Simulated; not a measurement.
# CH5ClOSi: one molecule under many settings, part 2 of 2

Gaussian basis; the settings change from run to run. The steps go on from the part before.

### 7 r2SCAN50/x2c-TZVPPall

This run has D4 dispersion.

Contents of in.yaml:

```yaml
crystal:
  periodic: [false, false, false]
  atoms:
    - {symbol: O, position_ang: [0.338512, 1.554730, -0.428564]}
    - {symbol: C, position_ang: [-0.474762, 0.481059, -0.135483]}
    - {symbol: Si, position_ang: [0.581901, -0.989971, 0.443696]}
    - {symbol: Cl, position_ang: [-1.404950, -0.083429, -1.601611]}
    - {symbol: H, position_ang: [-0.202273, 2.319660, -0.653474]}
    - {symbol: H, position_ang: [-1.264591, 0.733290, 0.578483]}
    - {symbol: H, position_ang: [1.509723, -1.363903, -0.648264]}
    - {symbol: H, position_ang: [-0.335005, -2.108351, 0.770447]}
    - {symbol: H, position_ang: [1.339946, -0.589487, 1.657569]}
basis:
  gaussian: {orbitals: x2c-TZVPPall}
hamiltonian: {xc: {name: r2SCAN50}, dispersion: d4}
output: {forces: true}
```

Started as:

```sh
$ dft run in.yaml --threads 2 --pin off --events-out ev --progress --plain --max-ram 4352MiB
```

Output:

```text
Functional definition: r2SCAN50
  name "r2SCAN50"
  cite "Bursch, Neugebauer, Ehlert & Grimme, J. Chem. Phys. 156, 134105 (2022) doi:10.1063/5.0086040"
  cite "Furness, Kaplan, Ning, Perdew & Sun, J. Phys. Chem. Lett. 11, 8208 (2020) doi:10.1021/acs.jpclett.0c02405"
  cite "Furness, Kaplan, Ning, Perdew & Sun, J. Phys. Chem. Lett. 11, 9248 (2020) doi:10.1021/acs.jpclett.0c03077"
  parent r2scan
  parameter a = 0.5
  parameter k0 = 0.174
  parameter k1 = 0.065
  parameter a1 = 4.9479
  exchange = (1 - a)*r2scan_x(k0 = k0, k1 = k1, a1 = a1) + a*exact_x
  correlation = r2scan_c
1346 factors; their error is unknown
mean field evaluation 1: about -23617.4478 eV, gradient 3.6e1 eV
mean field evaluation 2: about -23617.2746 eV, gradient 3.8e1 eV
mean field evaluation 4: about -23619.6818 eV, gradient 9.9e-1 eV
mean field evaluation 8: about -23619.7995 eV, gradient 3.7e-1 eV
mean field evaluation 16: about -23619.7997 eV, gradient 3.0e-5 eV
mean field -23619.79966032 eV, -868.0116274416 hartree, gradient 3.0e-5 eV, S^2 0.000000; 0 other end points of the search recorded, 0 dependent functions left out
the calculation of the forces begins
reference -23619.79966704 eV, -868.0116276884 hartree; 25, 25 occupied and 191, 191 virtual orbitals, 1346 factors
Total energy: -23619.85854570 eV, -868.0137914392 hartree
Relativity: scalar
Atom 0 at     0.338512     1.554730    -0.428564 Å, force    -0.787717     0.172131    -0.083388 eV/Å
Atom 1 at    -0.474762     0.481059    -0.135483 Å, force    -0.007674     0.115659    -0.012065 eV/Å
Atom 2 at     0.581901    -0.989971     0.443696 Å, force     0.001097     0.004477    -0.017022 eV/Å
Atom 3 at    -1.404950    -0.083429    -1.601611 Å, force     0.225667     0.153442     0.298454 eV/Å
Atom 4 at    -0.202273     2.319660    -0.653474 Å, force     0.430771    -0.601047     0.160831 eV/Å
Atom 5 at    -1.264591     0.733290     0.578483 Å, force     0.286418    -0.053403    -0.260302 eV/Å
Atom 6 at     1.509723    -1.363903    -0.648264 Å, force    -0.163761     0.070842     0.181750 eV/Å
Atom 7 at    -0.335005    -2.108351     0.770447 Å, force     0.149048     0.192384    -0.060382 eV/Å
Atom 8 at     1.339946    -0.589487     1.657569 Å, force    -0.133849    -0.054485    -0.207876 eV/Å
Dipole moment:    -0.087858     0.224141     0.292953 e Å
```

Run time: 9 s. Hardware: 2 threads of Arm Neoverse V2, shared host; peak memory 0.59 GiB.

Largest force 0.811 eV/Å, dipole 1.82 D.

### 8 RPA/ANO-RCC-VTZP

Set apart from the defaults: multiplicity 3.

Edit in.yaml of step 7 so:

```diff
@@ -13,4 +13,5 @@
 basis:
-  gaussian: {orbitals: x2c-TZVPPall}
-hamiltonian: {xc: {name: r2SCAN50}, dispersion: d4}
-output: {forces: true}
+  gaussian: {orbitals: ANO-RCC-VTZP}
+magnetization: {spin_polarized: true, initial_magnetization: 2}
+hamiltonian: {xc: {name: HF}}
+correlation: {method: rpa}
```

Launched as before.

Output:

```text
Functional definition: HF
  name "HF"
  cite "Fock, Z. Phys. 61, 126 (1930) doi:10.1007/BF01340294"
  parent pbe
  exchange = exact_x
  correlation = 0
1162 factors; integrals over basis functions are off by at most 9.0e-4 eV
mean field evaluation 1: about -23561.4737 eV, gradient 2.2e1 eV
mean field evaluation 2: about -23561.6182 eV, gradient 2.2e1 eV
mean field evaluation 4: about -23564.2977 eV, gradient 3.8e0 eV
mean field evaluation 8: about -23564.9852 eV, gradient 1.0e0 eV
mean field evaluation 16: about -23565.0859 eV, gradient 3.3e-3 eV
mean field evaluation 32: about -23565.0803 eV, gradient 8.9e-2 eV
mean field evaluation 64: about -23565.0793 eV, gradient 1.2e-1 eV
mean field evaluation 96: about -23562.7394 eV, gradient 2.7e0 eV
mean field evaluation 128: about -23565.0789 eV, gradient 1.9e-1 eV
mean field evaluation 160: about -23565.0859 eV, gradient 8.8e-6 eV
mean field -23565.08587985 eV, -866.0009330956 hartree, gradient 2.4e-6 eV, S^2 2.024128; 11 other end points of the search recorded, 0 dependent functions left out
12 core orbitals not correlated: weight in the atoms' cores, before any rotation towards them, 1.000 or more for the frozen orbitals, at most 0.000 for the correlated occupied ones
reference -23565.08587985 eV, -866.0009330956 hartree; 14, 12 occupied and 172, 174 virtual orbitals, 1162 factors
Total energy: -23588.89968003 eV, -866.8760741108 hartree
Relativity: scalar
```

Wall time 34 s (2 threads of Arm Neoverse V2, shared host); peak memory 0.62 GiB.

⟨S²⟩ 2.024.

### 9 B3LYP/def2-SVPD

Options: D4 dispersion, relativity set to scalar, the search for lower states set to full.

Edit in.yaml of step 8 so:

```diff
@@ -13,5 +13,5 @@
 basis:
-  gaussian: {orbitals: ANO-RCC-VTZP}
-magnetization: {spin_polarized: true, initial_magnetization: 2}
-hamiltonian: {xc: {name: HF}}
-correlation: {method: rpa}
+  gaussian: {orbitals: def2-SVPD}
+hamiltonian: {xc: {name: B3LYP}, dispersion: d4, pseudopotentials: {relativity: scalar}}
+scf: {lower_state_search: full}
+output: {forces: true}
```

Launched as before.

Output:

```text
Functional definition: B3LYP
  name "B3LYP"
  cite "Stephens, Devlin, Chabalowski & Frisch, J. Phys. Chem. 98, 11623 (1994) doi:10.1021/j100096a001"
  cite "Becke, Phys. Rev. A 38, 3098 (1988) doi:10.1103/PhysRevA.38.3098"
  cite "Lee, Yang & Parr, Phys. Rev. B 37, 785 (1988) doi:10.1103/PhysRevB.37.785"
  cite "Vosko, Wilk & Nusair, Can. J. Phys. 58, 1200 (1980) doi:10.1139/p80-159"
  parameter a0 = 0.2
  parameter ax = 0.72
  parameter ac = 0.81
  exchange = (1 - a0 - ax)*slater_x + ax*b88_x + a0*exact_x
  correlation = (1 - ac)*vwn_rpa_c + ac*lyp_c
1187 factors; their error is unknown
mean field evaluation 1: about -23604.6569 eV, gradient 4.5e1 eV
mean field evaluation 2: about -23597.0187 eV, gradient 7.7e1 eV
mean field evaluation 4: about -23608.5071 eV, gradient 2.7e0 eV
mean field evaluation 8: about -23608.5258 eV, gradient 3.8e-2 eV
mean field evaluation 16: about -23604.7597 eV, gradient 4.5e1 eV
mean field -23608.62701931 eV, -867.6010404573 hartree, gradient 6.3e-5 eV, S^2 0.000000; 0 other end points of the search recorded, 0 dependent functions left out
the calculation of the forces begins
reference -23608.62730036 eV, -867.6010507860 hartree; 25, 25 occupied and 109, 109 virtual orbitals, 1187 factors
Total energy: -23608.93477726 eV, -867.6123503535 hartree
Relativity: scalar
Atom 0 at     0.338512     1.554730    -0.428564 Å, force     0.104306     0.095723    -0.011289 eV/Å
Atom 1 at    -0.474762     0.481059    -0.135483 Å, force     0.210368    -0.048197     0.256209 eV/Å
Atom 2 at     0.581901    -0.989971     0.443696 Å, force     0.172160    -0.190488     0.138479 eV/Å
Atom 3 at    -1.404950    -0.083429    -1.601611 Å, force    -0.341303    -0.126033    -0.497302 eV/Å
Atom 4 at    -0.202273     2.319660    -0.653474 Å, force    -0.006891     0.216409    -0.057805 eV/Å
Atom 5 at    -1.264591     0.733290     0.578483 Å, force    -0.159949     0.082047     0.158439 eV/Å
Atom 6 at     1.509723    -1.363903    -0.648264 Å, force     0.028242    -0.010207    -0.039298 eV/Å
Atom 7 at    -0.335005    -2.108351     0.770447 Å, force    -0.031968    -0.041483     0.009488 eV/Å
Atom 8 at     1.339946    -0.589487     1.657569 Å, force     0.025035     0.022230     0.043078 eV/Å
Dipole moment:    -0.077590     0.210579     0.291556 e Å
```

Wall time 3.6 s (2 threads of Arm Neoverse V2, shared host).

Largest force 0.616 eV/Å, dipole 1.77 D.

### 10 wB97M-V/cc-pVTZ

Set apart from the defaults: charge +1, multiplicity 2, atoms shaken by 0.03 Å.

Contents of in.yaml:

```yaml
crystal:
  periodic: [false, false, false]
  atoms:
    - {symbol: O, position_ang: [0.391767, 1.515004, -0.445127]}
    - {symbol: C, position_ang: [-0.449418, 0.525310, -0.101089]}
    - {symbol: Si, position_ang: [0.581160, -0.989586, 0.488929]}
    - {symbol: Cl, position_ang: [-1.394256, -0.074812, -1.567718]}
    - {symbol: H, position_ang: [-0.169072, 2.366993, -0.657839]}
    - {symbol: H, position_ang: [-1.250998, 0.746581, 0.638874]}
    - {symbol: H, position_ang: [1.545604, -1.338563, -0.653316]}
    - {symbol: H, position_ang: [-0.346875, -2.101987, 0.755678]}
    - {symbol: H, position_ang: [1.351968, -0.627396, 1.686937]}
basis:
  gaussian: {orbitals: cc-pVTZ}
total_charge: 1
magnetization: {spin_polarized: true, initial_magnetization: 1}
hamiltonian: {xc: {name: wB97M-V}}
output: {forces: true}
```

The command is unchanged.

Output:

```text
Functional definition: wB97M-V
  name "wB97M-V"
  cite "Mardirossian & Head-Gordon, J. Chem. Phys. 144, 214110 (2016) doi:10.1063/1.4952647"
  cite "Becke, J. Chem. Phys. 107, 8554 (1997) doi:10.1063/1.475007"
  cite "Vydrov & Van Voorhis, J. Chem. Phys. 133, 244103 (2010) doi:10.1063/1.3521275"
  # Of w^i u^j: cxij and so on, Table III.
  parameter omega = 0.3/bohr
  parameter cx = 0.15
  parameter cx01 = 1.007
  parameter cx10 = 0.259
  parameter css00 = 0.443
  parameter css04 = -1.437
  parameter css10 = -4.535
  parameter css20 = -3.390
  parameter css43 = 4.278
  parameter cos00 = 1.000
  parameter cos10 = 1.358
  parameter cos20 = 2.924
  parameter cos21 = -8.812
  parameter cos60 = -1.390
  parameter cos61 = 9.142
  parameter b = 6.0
  parameter c = 0.01
  gx(w, u) = 1 - cx + cx01*u + cx10*w
  gss(w, u) = css00 + css04*u^4 + css10*w + css20*w^2 + css43*w^4*u^3
  gos(w, u) = cos00 + cos10*w + (cos20 + cos21*u)*w^2 + (cos60 + cos61*u)*w^6
  exchange = spin_sum(e_x_unif_sr(omega)*gx(b97_w, b97_u_x)) + cx*exact_x_sr(omega) + exact_x_lr(omega)
  correlation = spin_sum(e_c_pw_mod_same_spin*gss(b97_w, b97_u_same))
      + integral(e_c_pw_mod_opposite_spin*gos(b97_w_opposite, b97_u_opposite)) + vv10(b, c)
1191 factors; their error is unknown
264 factors; integrals over basis functions are off by at most 1.8e-5 eV
mean field evaluation 1: about -23548.3543 eV, gradient 4.1e1 eV
mean field evaluation 2: about -23543.0502 eV, gradient 5.6e1 eV
mean field evaluation 4: about -23554.2906 eV, gradient 1.7e0 eV
mean field evaluation 8: about -23554.3497 eV, gradient 2.9e-1 eV
mean field evaluation 16: about -23554.4020 eV, gradient 2.0e-2 eV
mean field evaluation 32: about -23554.4021 eV, gradient 6.2e-5 eV
mean field -23554.40205293 eV, -865.6083096981 hartree, gradient 3.7e-5 eV, S^2 0.753645; 6 other end points of the search recorded, 0 dependent functions left out
the calculation of the forces begins
reference -23554.40209935 eV, -865.6083114041 hartree; 25, 24 occupied and 173, 174 virtual orbitals, 1191 factors
Total energy: -23554.40209935 eV, -865.6083114041 hartree
Atom 0 at     0.391767     1.515004    -0.445127 Å, force    -2.100022     1.682768    -0.017573 eV/Å
Atom 1 at    -0.449418     0.525310    -0.101089 Å, force    -1.419002     2.021060    -2.164555 eV/Å
Atom 2 at     0.581160    -0.989586     0.488929 Å, force     1.978101    -2.794274    -0.299722 eV/Å
Atom 3 at    -1.394256    -0.074812    -1.567718 Å, force     0.680628    -0.033799     1.196700 eV/Å
Atom 4 at    -0.169072     2.366993    -0.657839 Å, force     1.790319    -1.902076     0.537736 eV/Å
Atom 5 at    -1.250998     0.746581     0.638874 Å, force     0.373462    -0.300590     0.105520 eV/Å
Atom 6 at     1.545604    -1.338563    -0.653316 Å, force    -0.859640     0.484245     0.657444 eV/Å
Atom 7 at    -0.346875    -2.101987     0.755678 Å, force    -0.178441     0.286141    -0.072307 eV/Å
Atom 8 at     1.351968    -0.627396     1.686937 Å, force    -0.265404     0.556526     0.056757 eV/Å
Dipole moment:    -0.272301     0.305645     0.251529 e Å
```

Wall time 76 s (2 threads of Arm Neoverse V2, shared host); peak memory 1.1 GiB.

Largest force 3.437 eV/Å, ⟨S²⟩ 0.754.

### 11 The runs in one table

| level | charge | multiplicity | geometry | functions | energy (eV) | time |
| --- | --- | --- | --- | --- | --- | --- |
| SVWN5/6-31++G** | 0 | 1 | shaken | 114 | -23509.122 | 1.1 s |
| r2SCANh/STO-3G | 0 | 1 | relaxed | 33 | -23294.442 | 1.2 s |
| wPBEh/cc-pVTZ | 0 | 1 | relaxed | 198 | -23557.729 | 5.5 s |
| r2SCAN/aug-cc-pVDZ | 0 | 1 | relaxed | 145 | -23562.812 | 5.5 s |
| B3LYP5/STO-3G | 0 | 1 | shaken | 33 | -23287.927 | 0.35 s |
| r2SCAN50/x2c-TZVPPall | 0 | 1 | relaxed | 216 | -23619.859 | 9 s |
| RPA/ANO-RCC-VTZP | 0 | 3 | relaxed | 198 | -23588.900 | 34 s |
| B3LYP/def2-SVPD | 0 | 1 | relaxed | 134 | -23608.935 | 3.6 s |
| wB97M-V/cc-pVTZ | 1 | 2 | shaken | 198 | -23554.402 | 76 s |

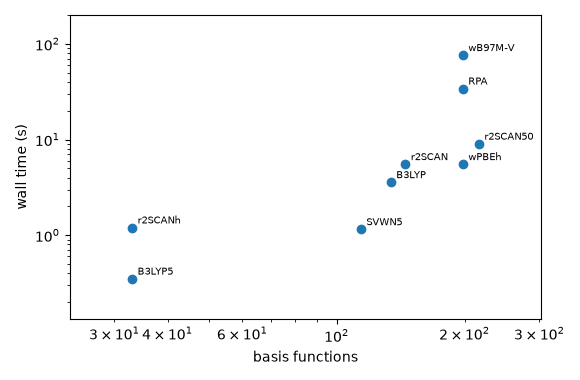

Wall time against the number of basis functions (shared host).

### 12 Outcome

This closing draws on all 2 parts.

```
                                         quantity                  value
                                             runs                      9
                                         quickest  B3LYP5/STO-3G, 0.35 s
                                          slowest  wB97M-V/cc-pVTZ, 76 s
spread of total energies, same state and geometry               325.4 eV
                  dipole, same state and geometry         1.77 to 1.82 D
```

wB97M-V/cc-pVTZ took 217 times as long as B3LYP5/STO-3G. The jobs differ in tasks and options as well as level. Total energies at one charge and spin differ by 325 eV between levels, so only differences within one level mean anything. Some of these runs are scalar-relativistic and others not, which shifts the totals of all-electron atoms past neon by eV; core potentials, where a basis has them, take the core out of the total altogether. At the PBE0-D4/def2-TZVP geometry and in the same state, runs without warnings or point charges leave forces up to 0.81 eV/Å (r2SCAN50/x2c-TZVPPall), against 40.4 eV/Å where the atoms were moved. At that geometry and state the dipole changes by 3 % between the lowest and highest value.
